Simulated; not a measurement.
# Bands by layer and vacuum level of trilayer T-CdBr2, part 2 of 4

How far below the vacuum do the levels of trilayer T-CdBr2 lie, and where along the normal do they sit? Spin–orbit coupling is left out of the bands unless a step names it.

DFT, LDA, plane-wave PAW, default files, scalar-relativistic (the session's first sound run).

So far, gap on the k-mesh (eV): step 2 (the crystal that the slab is cut from) 2.58.

### 3. Relaxing the atoms

System of this step: CdBr2. The cell holds 9 atoms: 6 Br and 3 Cd. Cell: a = 4.018 Å, b = 4.018 Å, c = 31.355 Å, α = 90.0°, β = 90.0°, γ = 120.0°. It derives from CdBr2. How the cell was made: sheets cut from a layered crystal; 3 sheets. Regions: L1, 1 atom (1 Br); L2, 1 atom (1 Cd); L3, 1 atom (1 Br); mid, 1 atom (1 Cd); rest, 5 atoms (4 Br and 1 Cd). Vacuum lies along c.

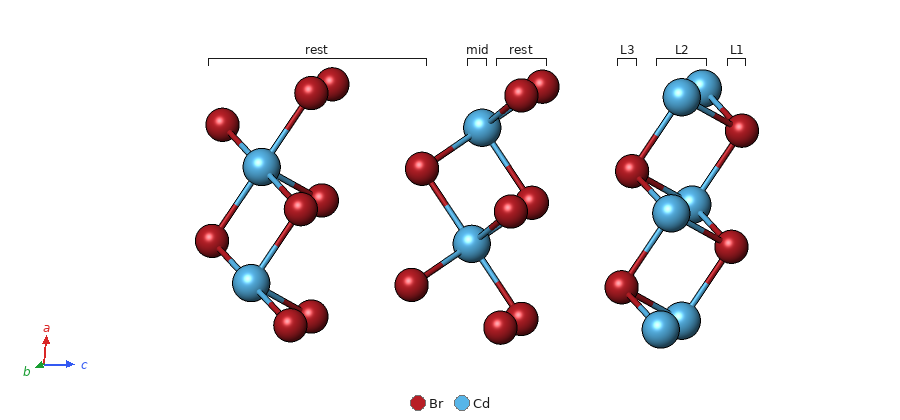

The cell of this step (bromine red, cadmium blue). Bonds to atoms that aren't drawn are left out. 2×1×1 cells are drawn. Some periodic images of atoms are drawn too.

Levels and vacuum steps follow bond lengths, so the atoms are relaxed first. A dispersion term is on, which sets the spacing of the sheets. Its parameters are those fitted for PBE, a rough choice beside LDA, which binds strongly by itself.

File input.yaml:

```yaml
crystal:
  lattice:
    - [4.01849903, 0.0, 0.0]
    - [-2.009249515, 3.480122245, 0.0]
    - [0.0, 0.0, 31.3550648528]
  atoms:
    - { symbol: Br, position: [0.666666667, 0.333333333, 0.760804194] }
    - { symbol: Cd, position: [0.0, 0.0, 0.710929303] }
    - { symbol: Br, position: [0.333333333, 0.666666667, 0.661054411] }
    - { symbol: Br, position: [0.0, 0.0, 0.549876402] }
    - { symbol: Cd, position: [0.666666667, 0.333333333, 0.5] }
    - { symbol: Br, position: [0.333333333, 0.666666667, 0.450123598] }
    - { symbol: Br, position: [0.0, 0.0, 0.338945589] }
    - { symbol: Cd, position: [0.333333333, 0.666666667, 0.289070697] }
    - { symbol: Br, position: [0.666666667, 0.333333333, 0.239195806] }
kpoints:
  mp_grid: { grid: [6, 6, 1] }
scf:
  occupations: { method: fermi_dirac, width: 0.02 }
  n_extra_bands: 9
hamiltonian:
  xc: lda
  pseudopotentials: { kind: paw }
  dispersion: d3bj
output:
  forces: true
  write_potential: true
  volumetric_format: []
relax:
  f_tol: 0.03
  max_steps: 45
  cell: { fix: [c, alpha, beta] }
```

Launch:

```sh
> dft run input.yaml --threads 2 --pin off --max-ram 6144MiB --backend cpu --events-out ev --progress --plain --runs-dir out
```

Numbers of over 12 decimals in the logs are rounded to 6 here.

The program printed:

```text
Warning: the engine holds no damping parameters fitted to this dispersion correction and functional, so the run takes those fitted to pbe (hamiltonian.dispersion, under Limitations)
[...]
Crystal: 9 atoms, lattice volume = 438.496 Å³
Basis set: ecut = 420 eV, 8637 PW (Γ)
Bands: 60, of which v1, the nominal top of the filled ones, is band 51 counted from 1 (50 counted from 0)
Symmetry: 12 space group operations
[...]
k-points: 7 of 36
[...]
SCF iter   1: F=—  HF=-40526.059467 eV  |F-HF|=—  |Δ(HF+E_count)|=         —  Δρ=5.01e-3  dr2=8.43e-2  ethr=1.77e-3  ⟨swp⟩=14.7  Hψ=2286  notcnv=0
[...]
SCF iter   7: F=-40526.038738 eV  HF=-40526.038738 eV  |F-HF|=2.04e-8  |Δ(HF+E_count)|=   3.39e-7  Δρ=4.07e-6  dr2=6.83e-8  ethr=9.80e-11  ⟨swp⟩=9.1  Hψ=3443  notcnv=0
SCF 1 converged in 7 iterations: F = -40526.038738 eV  dr2 = 6.83e-8
[...]
relax step   1: F+E_penalty+E_count = -40526.03873775 eV  Δ(F+E_penalty+E_count) = +0.000e0 eV  max|allowed force component| = 4.895e-1 eV/Å  Δτ_max = 0.0000 Å  P = -2.629 GPa  Ω = 438.496 Å³  fix = [c, alpha, beta]  reactions: c -2.250 GPa  (7 SCF iters, dr2 threshold 1.00e-7 eV, accepted)
Crystal: 9 atoms, lattice volume = 399.151 Å³
Basis set: ecut = 420 eV, 7773 PW (Γ)
[...]
iter 1 solved again at ethr=6.78e-5 eV; its pass at ethr=3.10e-3 eV (dr2=6.91e-2 eV) is discarded
[...]
SCF iter   6: F=-40526.453272 eV  HF=-40526.453272 eV  |F-HF|=9.32e-8  |Δ(HF+E_count)|=   8.74e-7  Δρ=6.32e-6  dr2=1.94e-7  ethr=8.82e-10  ⟨swp⟩=11.0  Hψ=3599  notcnv=0
SCF 2 converged in 6 iterations: F = -40526.453272 eV  dr2 = 1.94e-7
[...]
relax step   2: F+E_penalty+E_count = -40526.45327160 eV  Δ(F+E_penalty+E_count) = -4.145e-1 eV  max|allowed force component| = 3.652e-1 eV/Å  Δτ_max = 0.1933 Å  P = +0.276 GPa  Ω = 399.151 Å³  energy of the carried Pulay correction = +4.249e-3 eV  fix = [c, alpha, beta]  reactions: c +0.054 GPa  (6 SCF iters, dr2 threshold 9.00e-7 eV, accepted)
Crystal: 9 atoms, lattice volume = 390.253 Å³
Basis set: ecut = 420 eV, 7593 PW (Γ)
[...]
SCF iter   7: F=-40526.523121 eV  HF=-40526.523121 eV  |F-HF|=1.03e-7  |Δ(HF+E_count)|=  7.49e-10  Δρ=6.00e-6  dr2=1.42e-7  ethr=8.82e-10  ⟨swp⟩=11.0  Hψ=3495  notcnv=0
SCF 3 converged in 7 iterations: F = -40526.523121 eV  dr2 = 1.42e-7
relax step   3: F+E_penalty+E_count = -40526.52312114 eV  Δ(F+E_penalty+E_count) = -6.985e-2 eV  max|allowed force component| = 1.888e-1 eV/Å  Δτ_max = 0.1982 Å  P = -0.473 GPa  Ω = 390.253 Å³  energy of the carried Pulay correction = +5.266e-3 eV  fix = [c, alpha, beta]  reactions: c -1.336 GPa  (7 SCF iters, dr2 threshold 9.00e-7 eV, accepted)
[...]
relax step   4: F+E_penalty+E_count = -40526.58204983 eV  Δ(F+E_penalty+E_count) = -5.893e-2 eV  max|allowed force component| = 5.390e-2 eV/Å  Δτ_max = 0.1941 Å  P = -0.167 GPa  Ω = 393.517 Å³  energy of the carried Pulay correction = +4.890e-3 eV  fix = [c, alpha, beta]  reactions: c -0.710 GPa  (7 SCF iters, dr2 threshold 9.00e-7 eV, accepted)
[...]
relax step   5: F+E_penalty+E_count = -40526.61582368 eV  Δ(F+E_penalty+E_count) = -3.377e-2 eV  max|allowed force component| = 3.224e-2 eV/Å  Δτ_max = 0.1836 Å  P = -0.081 GPa  Ω = 398.673 Å³  energy of the carried Pulay correction = +4.303e-3 eV  fix = [c, alpha, beta]  reactions: c -0.300 GPa  (7 SCF iters, dr2 threshold 1.82e-7 eV, accepted)
[...]
relax step   6: F+E_penalty+E_count = -40526.61820884 eV  Δ(F+E_penalty+E_count) = -2.385e-3 eV  max|allowed force component| = 9.976e-2 eV/Å  Δτ_max = 0.1979 Å  P = +0.120 GPa  Ω = 399.552 Å³  energy of the carried Pulay correction = +4.203e-3 eV  fix = [c, alpha, beta]  reactions: c +0.101 GPa  (7 SCF iters, dr2 threshold 6.50e-8 eV, accepted)
[...]
relax step   7: F+E_penalty+E_count = -40526.62469298 eV  Δ(F+E_penalty+E_count) = -6.484e-3 eV  max|allowed force component| = 4.583e-3 eV/Å  Δτ_max = 0.0560 Å  P = +0.017 GPa  Ω = 401.917 Å³  energy of the carried Pulay correction = +3.937e-3 eV  fix = [c, alpha, beta]  reactions: c +0.029 GPa  (5 SCF iters, dr2 threshold 6.22e-7 eV, accepted)
[...]
SCF iter   6: F=-40526.620464 eV  HF=-40526.620464 eV  |F-HF|=1.46e-11  |Δ(HF+E_count)|=  3.64e-11  Δρ=4.72e-8  dr2=2.69e-11  ethr=1.00e-12  ⟨swp⟩=10.4  Hψ=2540  notcnv=0
SCF 8 converged in 6 iterations: F = -40526.620464 eV  dr2 = 2.69e-11
relax step   8: F+E_penalty+E_count = -40526.62046443 eV  Δ(F+E_penalty+E_count) = +4.229e-3 eV  max|allowed force component| = 4.499e-3 eV/Å  Δτ_max = 0.0000 Å  P = +0.018 GPa  Ω = 401.917 Å³  fix = [c, alpha, beta]  reactions: c +0.032 GPa  stress off target by 1.08e-2 GPa on what of the cell is left free  SCF on the basis re-selected at this cell (its energy is not comparable with the rows above)  (6 SCF iters)
basis re-selected at this cell: Δ(F+E_penalty+E_count) = +4.229e-3 eV, ΔP = +0.001 GPa vs the last step (what re-selecting the basis moved, of the pressure what is left beyond the Pulay correction that the steps carried, after the strain that the cell walked since its last selection, with what the two solves' SCF thresholds leave and, on support functions, any second-order correction that the steps lacked; it is no m [...]
WARN: The output density's exchange-correlation potential varies sharply where the density is thin. Do not read a vacuum level from v_tot or v_xc, or from such a field of the output density. On a cell that repeats whose density bears no net charge and no dipole along the vacuum's axis use v_es (v_loc + v_h of the components); under efield.dipole_correction with no amplitude use v_es + v_field, which holds any externa [...]
SCF converged after 6 iterations
Free energy (F): -40526.620464 eV
[...]
Internal energy: -40526.620464 eV  (E = F + TS)
E sigma→0 (E₀):  -40526.620464 eV
Fermi energy:    1.602453 eV
[...]
--- Forces (eV/Å), atoms counted from 1 ---
  atom   1  Br    -0.00000000    -0.00000000     0.00372873
  atom   2  Cd     0.00000000    -0.00000000     0.00100873
  atom   3  Br     0.00000000     0.00000000     0.00449923
  atom   4  Br     0.00000000     0.00000000    -0.00067423
  atom   5  Cd     0.00000000     0.00000000     0.00000000
  atom   6  Br     0.00000000    -0.00000000     0.00067423
  atom   7  Br     0.00000000    -0.00000000    -0.00449923
  atom   8  Cd    -0.00000000     0.00000000    -0.00100873
  atom   9  Br     0.00000000     0.00000000    -0.00372873
  max |Σ_I F_I| component: 5.55e-17 eV/Å
--- Stress (GPa, compression-positive) ---
        0.010815      -0.000000      -0.000000
        0.000000       0.010815      -0.000000
       -0.000000      -0.000000       0.031613
  P = ⅓ Tr σ = 0.0177 GPa (0.177 kbar)
--- Band table (eV; the first three rows and the last of 7) ---
  k-point 0: bands = [... 47 lower, 0.0691, 0.0691, 0.1449, 0.1449, 3.0313, 3.5912, 4.2617, 5.2142, ... 5 higher]
  k-point 1: bands = [... 47 lower, -0.1448, 0.0091, 0.0186, 0.1207, 4.0396, 4.2523, 4.5167, 6.1341, ... 5 higher]
  k-point 2: bands = [... 47 lower, -0.3018, -0.0921, -0.0503, 0.0722, 3.9583, 4.1476, 4.3942, 5.8581, ... 5 higher]
  k-point 6: bands = [... 47 lower, -0.5813, -0.5439, -0.2242, -0.2242, 4.4366, 4.5391, 4.5391, 7.0192, ... 5 higher]
--- Relaxed structure (7 steps of the walk, 7 accepted, 1 SCFs on fresh bases) ---
  F+E_penalty+E_count = -40526.62046443 eV   max|allowed force component| = 4.499e-3 eV/Å   (the final SCF, on the basis selected at the relaxed cell)
  cell:  # Å, volume = 401.9170 Å³
    - [3.847238, 0.0, 0]
    - [-1.923619, 3.331806, 0]
    - [0, 0, 31.3550648528]
  atoms:
    - { symbol: Br, position: [0.666667, 0.333333, 0.736786] }
    - { symbol: Cd, position: [0, 0, 0.686933] }
    - { symbol: Br, position: [0.333333, 0.666667, 0.637261] }
    - { symbol: Br, position: [0, 0, 0.549576] }
    - { symbol: Cd, position: [0.666667, 0.333333, 0.500000] }
    - { symbol: Br, position: [0.333333, 0.666667, 0.450424] }
    - { symbol: Br, position: [0, 0, 0.362739] }
    - { symbol: Cd, position: [0.333333, 0.666667, 0.313067] }
    - { symbol: Br, position: [0.666667, 0.333333, 0.263214] }
```

Elapsed: 40 s, on 2 threads of Arm Neoverse V1, shared host; peak memory 0.66 GiB.

Relaxation path:

```
step  energy less that of the first step (eV)  largest force component (eV/Å)  pressure (GPa)  volume (Å³)
   1                                   0.0000                          0.4895           -2.63       438.50
   2                                  -0.4145                          0.3652            0.28       399.15
   3                                  -0.4844                          0.1888           -0.47       390.25
   4                                  -0.5433                          0.0539           -0.17       393.52
   5                                  -0.5771                          0.0322           -0.08       398.67
   6                                  -0.5795                          0.0998            0.12       399.55
   7                                  -0.5860                          0.0046            0.02       401.92
  8*                                  -0.5817                          0.0045            0.02       401.92
```

Relaxation steps marked * repeat the geometry before them on a plane-wave basis chosen anew for their cell, so energy and pressure can jump there.

The run keeps the 12 symmetry operations that it works with, so distortions that break them were not tested.

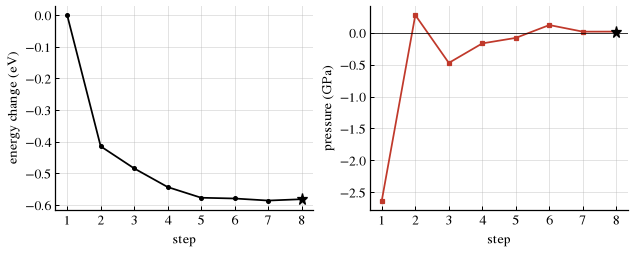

Energy and pressure along the relaxation. Stars mark steps on a basis chosen anew.

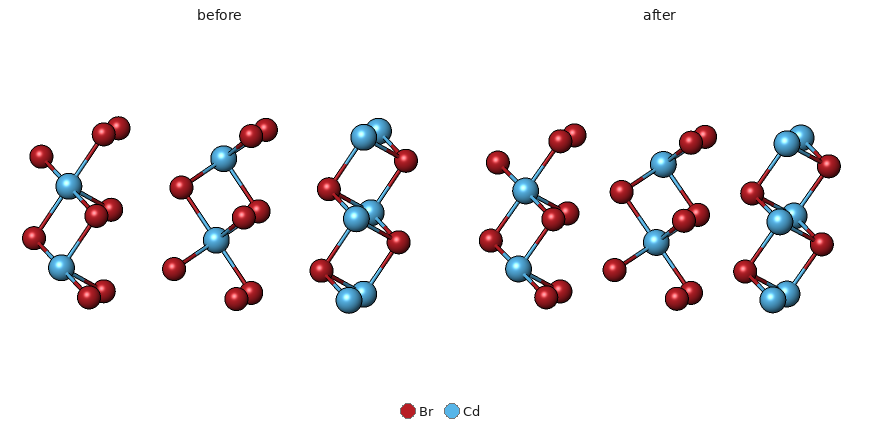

Before and after, at one scale. Bonds to atoms that aren't drawn are left out.

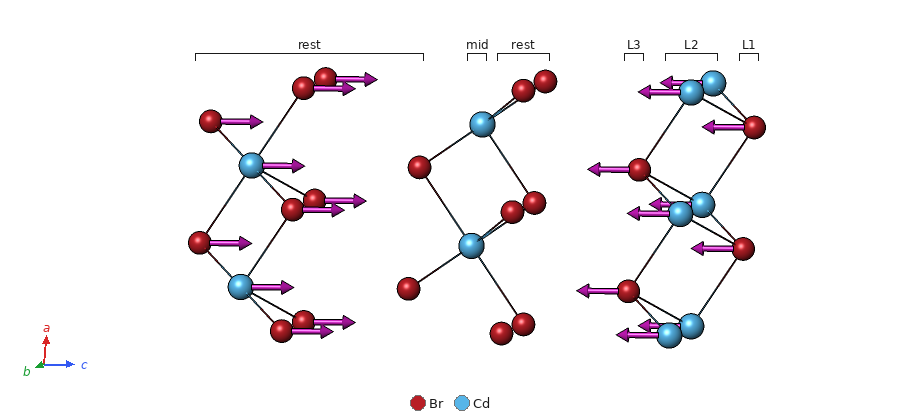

Displacements in the relaxation, exaggerated, measured against the changing cell; the longest in the cell stands for 0.75 Å. Bonds to atoms that aren't drawn are left out. 2×1×1 cells are drawn. Some periodic images of atoms are drawn too.

```
cell as run  before  after  change
      a (Å)   4.018  3.847  -4.3 %
      b (Å)   4.018  3.847  -4.3 %
```

The atoms that moved most (Å, along periodic axes as changes of fractional coordinates times the final cell, across vacuum about the mean position):

```
atom     dx     dy      dz  length
 Br1  0.000  0.000  -0.753   0.753
 Br9  0.000  0.000   0.753   0.753
 Cd2  0.000  0.000  -0.752   0.752
 Cd8  0.000  0.000   0.752   0.752
 Br7  0.000  0.000   0.746   0.746
 Br3  0.000  0.000  -0.746   0.746
 Br6  0.000  0.000   0.009   0.009
 Br4  0.000  0.000  -0.009   0.009
```

This step gave:

* free energy: -40526.6205 eV
* Fermi energy: 1.602 eV
* pressure: 0.01775 GPa
* gap on the k-mesh: 2.886 eV
* ionisation potential, upper face: 7.112 eV
* upper vacuum level less the lowest empty level (Kohn–Sham affinity): 4.226 eV
* ionisation potential, lower face: 7.112 eV

Moves this large partly reflect the lattice, which isn't this functional's own: the parent crystal stands at -3.0 GPa.

### 4. Bands by layer

The main run: bands along the zone's path, each state's share in the top and middle regions, the DOS and the planar potential.

File input.yaml:

```yaml
crystal:
  lattice:
    - [3.8472378157, 0.0, 0.0]
    - [-1.9236189078, 3.3318056828, 0.0]
    - [0.0, 0.0, 31.3550648528]
  atoms:
    - { symbol: Br, position: [0.6666666667, 0.3333333333, 0.7367858468] }
    - { symbol: Cd, position: [0.0, 0.0, 0.6869333773] }
    - { symbol: Br, position: [0.3333333333, 0.6666666667, 0.63726099] }
    - { symbol: Br, position: [0.0, 0.0, 0.5495757047] }
    - { symbol: Cd, position: [0.6666666667, 0.3333333333, 0.5] }
    - { symbol: Br, position: [0.3333333333, 0.6666666667, 0.4504242953] }
    - { symbol: Br, position: [0.0, 0.0, 0.36273901] }
    - { symbol: Cd, position: [0.3333333333, 0.6666666667, 0.3130666227] }
    - { symbol: Br, position: [0.6666666667, 0.3333333333, 0.2632141532] }
kpoints:
  mp_grid: { grid: [12, 12, 1] }
scf:
  occupations: { method: fermi_dirac, width: 0.02 }
  n_extra_bands: 13
hamiltonian:
  xc: lda
  pseudopotentials: { kind: paw }
output:
  forces: true
  write_potential: true
  volumetric_format: []
  efg: { contact_densities: true }
  dos:
    projected: true
    de: 0.05
    e_range: [-30, 12]
    method: { smearing: { sigma: 0.12, scheme: gaussian } }
  eigenstates:
    kpoints:
      - [0.33333333, 0.33333333, 0.0]
      - [0.31666667, 0.31666667, 0.0]
      - [0.3, 0.3, 0.0]
      - [0.28333333, 0.28333333, 0.0]
      - [0.26666667, 0.26666667, 0.0]
      - [0.25, 0.25, 0.0]
      # [... 40 more points ...]
      - [0.36666667, 0.26666667, 0.0]
      - [0.35, 0.3, 0.0]
    e_range: [-8.0, 6.0]
    unfold:
      supercell_matrix: [[1, 0, 0], [0, 1, 0], [0, 0, 1]]
      layers:
        axis: 3
        edges: [0.135643, 0.337903, 0.425311, 0.574689, 0.662097, 0.864356]
```

The program printed:

```text
[...]
Crystal: 9 atoms, lattice volume = 401.917 Å³
Basis set: ecut = 420 eV, 7821 PW (Γ)
Bands: 64, of which v1, the nominal top of the filled ones, is band 51 counted from 1 (50 counted from 0)
Symmetry: 12 space group operations
[...]
k-points: 19 of 144
[...]
SCF iter   1: F=—  HF=-40524.055847 eV  |F-HF|=—  |Δ(HF+E_count)|=         —  Δρ=5.15e-3  dr2=7.18e-2  ethr=1.77e-3  ⟨swp⟩=12.5  Hψ=6803  notcnv=0  defer=23
[...]
SCF iter   7: F=-40524.039162 eV  HF=-40524.039162 eV  |F-HF|=7.58e-8  |Δ(HF+E_count)|=   1.93e-8  Δρ=2.05e-6  dr2=8.67e-8  ethr=9.80e-11  ⟨swp⟩=26.7  Hψ=10703  notcnv=0
SCF 1 converged in 7 iterations: F = -40524.039162 eV  dr2 = 8.67e-8
[...]
NSCF: frozen V_eff on 48 k-points
[...]
SCF converged after 7 iterations
Free energy (F): -40524.039162 eV
[...]
Internal energy: -40524.039162 eV  (E = F + TS)
E sigma→0 (E₀):  -40524.039162 eV
Fermi energy:    1.611487 eV
[...]
--- Forces (eV/Å), atoms counted from 1 ---
  atom   1  Br    -0.00000000     0.00000000     0.09052603
  atom   2  Cd    -0.00000000     0.00000000     0.05799312
  atom   3  Br    -0.00000000    -0.00000000     0.02672899
  atom   4  Br     0.00000000    -0.00000000    -0.00474625
  atom   5  Cd     0.00000000    -0.00000000     0.00000000
  atom   6  Br     0.00000000     0.00000000     0.00474625
  atom   7  Br     0.00000000     0.00000000    -0.02672899
  atom   8  Cd     0.00000000    -0.00000000    -0.05799312
  atom   9  Br     0.00000000    -0.00000000    -0.09052603
  max |Σ_I F_I| component: 1.29e-16 eV/Å
[...]
atom   1  Br V_zz =    -3.030916   η = 0.0000   by run symmetry: allowed
            electrostatic potential = -4903.023228 V   contact ρ = 291868.879000 e/Å³
  atom   2  Cd V_zz =    +0.124197   η = 0.0000   by run symmetry: allowed
            electrostatic potential = -7698.135025 V   contact ρ = 1031697.996209 e/Å³
  atom   3  Br V_zz =    -3.157450   η = 0.0000   by run symmetry: allowed
            electrostatic potential = -4902.981199 V   contact ρ = 291870.040343 e/Å³
  atom   4  Br V_zz =    -3.099304   η = 0.0000   by run symmetry: allowed
            electrostatic potential = -4902.997252 V   contact ρ = 291869.997952 e/Å³
  atom   5  Cd V_zz =    +0.221807   η = 0.0000   by run symmetry: allowed
            electrostatic potential = -7698.140880 V   contact ρ = 1031698.689808 e/Å³
  atom   6  Br V_zz =    -3.099304   η = 0.0000   by run symmetry: allowed
            electrostatic potential = -4902.997252 V   contact ρ = 291869.997952 e/Å³
  atom   7  Br V_zz =    -3.157450   η = 0.0000   by run symmetry: allowed
            electrostatic potential = -4902.981199 V   contact ρ = 291870.040343 e/Å³
  atom   8  Cd V_zz =    +0.124197   η = 0.0000   by run symmetry: allowed
            electrostatic potential = -7698.135025 V   contact ρ = 1031697.996209 e/Å³
  atom   9  Br V_zz =    -3.030916   η = 0.0000   by run symmetry: allowed
            electrostatic potential = -4903.023228 V   contact ρ = 291868.879000 e/Å³
--- Band table (eV; the first three rows and the last of 19) ---
  k-point 0: bands = [... 47 lower, 0.0684, 0.0684, 0.1439, 0.1439, 3.0308, 3.5908, 4.2612, 5.2137, ... 9 higher]
  k-point 1: bands = [... 47 lower, -0.0730, -0.0488, 0.0512, 0.1373, 3.3724, 3.8267, 4.3797, 5.5214, ... 9 higher]
  k-point 2: bands = [... 47 lower, -0.1457, 0.0084, 0.0177, 0.1197, 4.0390, 4.2518, 4.5161, 6.1336, ... 9 higher]
  k-point 18: bands = [... 47 lower, -0.5819, -0.5445, -0.2251, -0.2251, 4.4358, 4.5386, 4.5386, 7.0187, ... 9 higher]
```

The job ended after 49 s (2 threads; peak memory 1.1 GiB).

Numbers from this step:

```yaml
free_energy: -40524.0392 eV
fermi_energy: 1.611 eV
gap_on_the_k_mesh: 2.887 eV
share_of_occupied_states_in_no_projected_shell: 0.0086 of the occupied states in the window
ionisation_potential_upper_face: 7.114 eV
upper_vacuum_level_less_the_lowest_empty_level_kohn_sham_affinity: 4.227 eV
ionisation_potential_lower_face: 7.114 eV
```

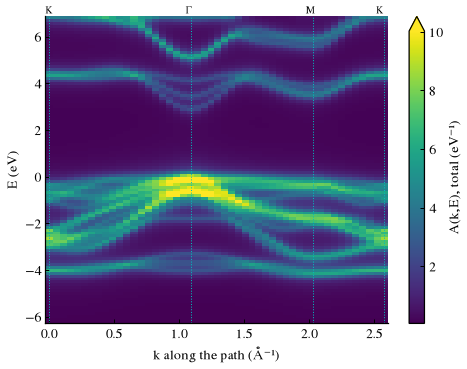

A(k,E), total over k along the path and E. Zero: valence-band maximum.

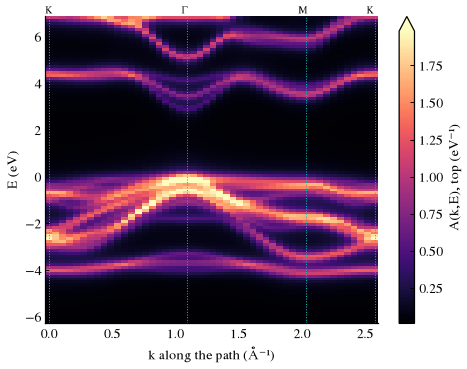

A(k,E), top over k along the path and E. Zero: valence-band maximum.

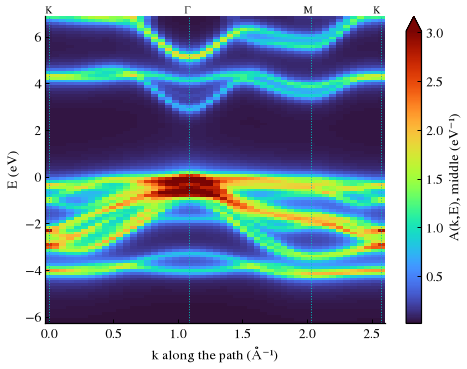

A(k,E), middle over k along the path and E. Zero: valence-band maximum.

[end of part 2 of 4]

[Logs are printed without paths, hosts, clocks, repeated set-up lines and the standing remarks that a program may print on its own settings, such as how far it seeks lower states.]

[Hosts, paths, dates, database ids (printed as entryN), source tags and the programs' standing remarks are cut or masked in the printed files.]

[Maps of the electrostatic potential energy from the program leave out the sawtooth potential of an applied field or a dipole correction, so their vacuum need not be flat; work functions include it.]
